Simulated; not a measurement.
# Si3N4 (P6_3/m): N_i (4-fold void), q = +1, part 2 of 2

Aim: the structure, spin and electronic states of N_i (4-fold void) in Si3N4 (P6_3/m) with charge +1. The model is a cell of 126 host atoms with 1 N put in.

Plane-wave PAW DFT, PBEsol; relaxation and single points of a defect supercell at fixed charge in a uniform background.

So far: Starting point; Relaxation, PBEsol.

### 2. Relaxation, PBEsol (continued)

Level of this step: plane-wave PAW DFT, PBEsol; relaxation of all atoms of a defect supercell at fixed charge in a uniform background; PAW set soft_1.

The steps of the relaxation:

```
step  energy less that of the first step (eV)  largest force component (eV/Å)
   1                                   0.0000                          3.6772
   2                                  -3.5278                          2.2556
   3                                  -5.9531                          1.4110
   4                                  -6.3941                          1.4684
   5                                  -6.8278                          1.1260
   6                                  -6.8591                          1.5357
   7                                  -7.0403                          0.4955
   8                                  -7.0743                          0.1585
   9                                  -7.0862                          0.1900
  10                                  -7.0972                          0.2487
  11                                  -7.1046                          0.3795
  12                                  -6.9015                          1.5171
  13                                  -7.1363                          0.1718
  14                                  -7.1417                          0.1698
  15                                  -7.1483                          0.0888
  16                                  -7.1473                          0.1645
  17                                  -7.1491                          0.0616
  18                                  -7.1496                          0.0090
  19                                  -7.1496                          0.0089
```

Relaxation steps 12, 16 were tried and not accepted.

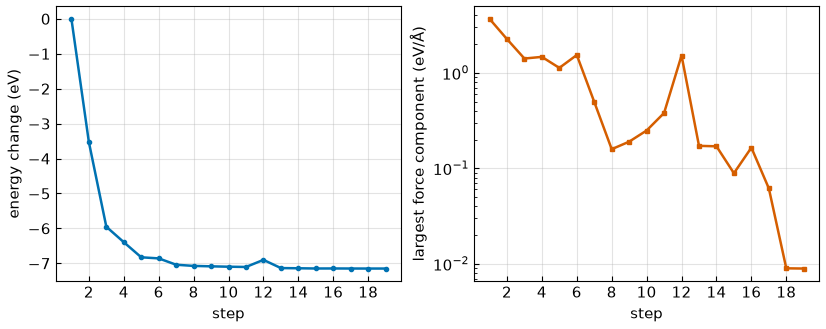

Energy and largest force along the relaxation.

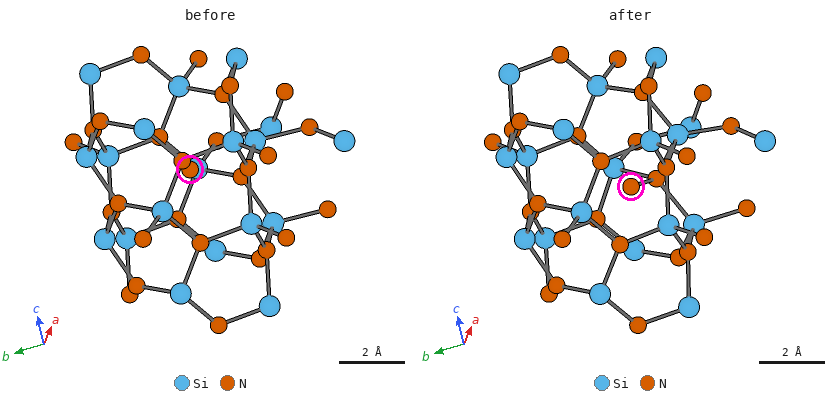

Before and after: the atoms that start within 5 Å of the centre. N127, which moves most, is ringed if it is among them.

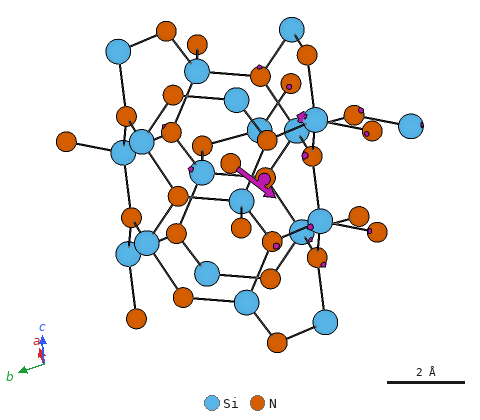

Displacements in the relaxation from the typed sites near the centre, exaggerated, the mean shift taken out; the longest in the cell stands for 0.85 Å.

The atoms that moved most (Å, from the sites as typed, ahead of the random displacement, the mean shift of all atoms taken out):

```
atom      dx      dy      dz  length
N127   0.157  -0.638  -0.547   0.854
 N29  -0.282  -0.099   0.098   0.315
 Si2   0.181  -0.006   0.134   0.225
 Si7  -0.013   0.101  -0.068   0.122
 N25   0.045   0.105  -0.024   0.117
 N31  -0.073  -0.073  -0.008   0.103
 Si5  -0.051   0.068   0.042   0.095
N109   0.023  -0.048  -0.074   0.091
```

The largest force component ends at 0.0089 eV/Å, within the tolerance of 0.02 eV/Å. The energy fell by 7.15 eV, counted from the randomly displaced start.

Neighbours of N127 at the end:

```
atom  distance (Å)
 N29         1.566
 N25         1.646
 Si7         2.083
 Si2         2.191
 N31         2.626
N109         2.679
 Si5         2.777
Si86         2.788
```

Among the atoms that came to bonding distance: N29–N127 1.57 Å (from 2.21).

### 3. Single point

Defect states can disperse in a cell of this size, so the energy is taken again at a 2×2×2 shifted mesh, on the relaxed structure. This run also reports how far each state near the gap is spread.

The sampling is now a 2×2×2 shifted mesh.

The input, qp1.point/input.yaml:

```yaml
crystal:
  checkpoint: "../qp1.relax.run"
  host: checkpoint
total_charge: 1
basis:
  ecutwfc: 420
  xc_grid: 2
hamiltonian:
  xc: pbesol
  pseudopotentials: { kind: paw, paw: { folder: soft_1 }, xc_functional: pbe }
kpoints:
  mp_grid: { grid: [2, 2, 2], shift: [0.5, 0.5, 0.5] }
scf:
  occupations: { method: fermi_dirac, width: 0.01 }
  max_iter: 100
output:
  forces: true
  eigenvalues: true
  charged_corrections:
    epsilon: [4.29, 4.29, 4.37]
    static_epsilon: [8.29, 8.29, 8.25]
    defect_position: [0.353657, 0.639349, 0.218405]
  eigenstates: { localisation: true }
  populations: true
checkpoint:
  read: "../qp1.relax.run"
  write: "../qp1.point.run"
  compress: false
  write_wavefunctions: false
  write_every: 100000
```

On the command line:

```sh
$ dft run input.yaml --threads 4 --pin off --max-ram 15073MiB --backend cpu --events-out ev --progress --plain --runs-dir out
```

Numbers of over 12 decimals in the logs are rounded to 6 here.

The log of the run:

```text
[...]
crystal.checkpoint: the structure is that of <dir>, a `relax` run, at its step 19: its result, under pbesol at a charge of 1 e; 127 atoms read, 0 with a starting moment; crystal.structure_sha256 for this input is
[...]
Crystal: 127 atoms, lattice volume = 1318.628 Å³
Basis set: ecut = 420 eV, 25805 PW (Γ), exchange–correlation on 180×180×120 points (8 copies of the dense FFT grid, shifted against one another)
Bands: 417, of which v1, the nominal top of the filled ones, is band 290 counted from 1 (289 counted from 0)
Symmetry: 1 space group operations
[...]
k-points: 4 of 8 (time reversal used)
[...]
SCF iter   4: F=-61346.552193 eV  HF=-61346.552193 eV  |F-HF|=1.10e-8  |Δ(HF+E_count)|=   3.90e-8  Δρ=1.33e-6  dr2=3.04e-8  ethr=1.72e-11  ⟨swp⟩=10.5  Hψ=7004  notcnv=0
SCF 1 converged in 4 iterations: F = -61346.552193 eV  dr2 = 3.04e-8
[...]
SCF converged after 4 iterations
Free energy (F): -61346.552193 eV
[...]
Internal energy: -61346.552193 eV  (E = F + TS)
E sigma→0 (E₀):  -61346.552193 eV
Fermi energy:    9.617530 eV
[...]
--- Forces (eV/Å), atoms counted from 1 ---
  atom   1  Si     0.00299484     0.00230775    -0.00209846
  atom   2  Si     0.00130062    -0.00118276     0.00161567
  [... 2 atoms left out ...]
  atom   5  Si     0.00107988    -0.00213195     0.00154299
  [... 1 atom left out ...]
  atom   7  Si     0.00729533    -0.00093471     0.00378937
  [... 3 atoms left out ...]
  atom  11  Si    -0.00264114    -0.00043342     0.00084471
  [... 13 atoms left out ...]
  atom  25  N     -0.00953370     0.01000192    -0.00003055
  [... 3 atoms left out ...]
  atom  29  N     -0.00379849    -0.00061663    -0.00597082
  [... 5 atoms left out ...]
  atom  35  N      0.00040863     0.00038435    -0.00583477
  [... 11 atoms left out ...]
  atom  47  Si    -0.00071432     0.00134219     0.00299411
  [... 23 atoms left out ...]
  atom  71  N      0.00016541    -0.00102479    -0.00175386
  [... 55 atoms left out ...]
  atom 127  N      0.00621117    -0.00164683     0.00496476
  max |Σ_I F_I| component: 1.22e-4 eV/Å
[...]
F Makov-Payne    = n/a  (the rows are of the electrons' constant alone; dft place-levels tells what screens the charge)
[...]
--- Band table (eV) ---
[...]
[... further k-points left out ...]
--- Löwdin populations: 127 sites ---
  site symbol       q [e]
     0     Si      2.6374
     1     Si      2.6172
  [... 2 atoms left out ...]
     4     Si      2.6474
  [... 1 atom left out ...]
     6     Si      2.6444
  [... 3 atoms left out ...]
    10     Si      2.6353
  [... 13 atoms left out ...]
    24      N      5.5874
  [... 3 atoms left out ...]
    28      N      5.5329
  [... 5 atoms left out ...]
    34      N      5.8860
  [... 11 atoms left out ...]
    46     Si      2.6316
  [... 23 atoms left out ...]
    70      N      5.8886
  [... 55 atoms left out ...]
   126      N      5.3081
  spilling = 0.014009 (of n_electrons = 580.000000)
```

Wall time 2.9 min (4 threads of Arm Neoverse V2, shared host); peak memory 8.9 GiB.

Under PBEsol at a 2×2×2 shifted mesh the largest force component on this structure is 0.01 eV/Å.

From eigenstates.tsv, first k-point; energies on the run's zero. The participation number counts the atoms that a state is spread over, of 127; bands count from 0.

```
spin  band  energy (eV)  occupation  participation  largest share on  share
both   284        7.722        2.00           59.1              N120   0.04
both   285        7.777        2.00           28.1               N65   0.09
both   286        7.887        2.00           40.3              N103   0.07
both   287        7.917        2.00           42.6              N105   0.07
both   288        7.968        2.00           37.7               N21   0.07
both   289        8.073        2.00            7.4              N127   0.35
both   290       11.129        0.00            5.4              N127   0.36
both   291       12.158        0.00           10.9              N127   0.24
both   292       12.621        0.00           61.7               Si2   0.05
both   293       12.722        0.00           77.1               Si2   0.03
both   294       12.790        0.00           97.3              Si10   0.02
```

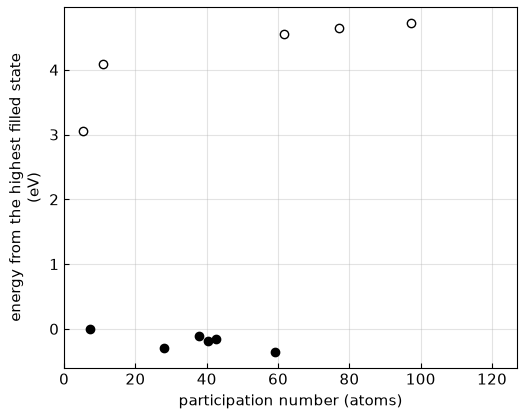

States next to the filling edge at the first k-point: energy against spread. Filled marks are occupied, open marks empty.

Under PBEsol at the first k-point of a 2×2×2 shifted mesh, the highest filled state is spread over 7 of 127 atoms, and the lowest empty one, 3.06 eV above it, is spread over 5 of 127 atoms.

Valence electrons by atom (Löwdin), nearest atoms first, with the excess over far atoms of the same element, which can also hold differences between inequivalent host sites (the log counts sites from 0):

```
atom  distance from the centre (Å)  electrons  excess
N127                          0.86      5.308  -0.591
 N29                          1.93      5.533  -0.366
 N25                          2.11      5.587  -0.312
 N35                          2.25      5.886  -0.013
 Si2                          2.38      2.617  -0.022
 Si5                          2.57      2.647   0.008
 N71                          2.61      5.889  -0.010
 Si7                          2.85      2.644   0.005
```

### 4. Results

* charge: +1
* total moment: none, the run has no spin polarisation
* energy over the lowest state of this charge, uncorrected: 0.11 eV
* energy gained in the first finished relaxation of this state as set up: 7.15 eV, from the start as set up
* largest displacement from the places given at the start: 0.85 Å
* neighbours of N127: N 1.57, N 1.65, Si 2.08, Si 2.19, N 2.63, N 2.68 Å
* correction by place-levels, image charge and alignment (PBEsol): 0.28 eV
* highest filled state at the first k-point: spread over 7 of 127 atoms
* lowest empty state at the first k-point: 3.06 eV above it, spread over 5 of 127 atoms

What this shows: At charge +1 the cell relaxes by 7.15 eV from its start (a figure that depends in part on that start) in its first finished relaxation; after the last one (PBEsol) atoms stand up to 0.85 Å from the places given at the start; at the first k-point the highest filled state is spread over 7 of 127 atoms and the lowest empty one lies 3.06 eV above it. place-levels (PBEsol) holds charge +1 at 2 μB (lowest) and 0 μB (0.11 eV over the lowest), and puts (+1/0) at 0.63 eV above the valence top, with a gap of 4.19 eV. Another run of this charge, with another spin or start, lies 0.11 eV lower under PBEsol at a 2×2×2 shifted mesh, a margin that sampling or further relaxation can turn. The energy fell by 7.150 eV from the randomly displaced start; against the sites as typed, N127 ends farthest off, by 0.85 Å, once the mean shift is taken out. N127 ends 0.86 Å from where it was put, so the defect's name tells the start alone. Limits: the images are only 8.7 Å apart; PBEsol makes the gap too small and tends to spread out bound carriers.

[Logs are printed without paths, hosts, clocks, repeated set-up lines and the standing remarks that a program may print on its own settings, such as how far it seeks lower states.]

[Hosts, paths, dates, database ids (printed as entryN), source tags and the programs' standing remarks are cut or masked in the printed files.]

[A defect's name tells the site on which it was built; relaxed atoms can leave that site.]

[For some hosts the program warned that the k-mesh of the response run may be too coarse for force constants and the static dielectric constant; such warnings are not shown here.]
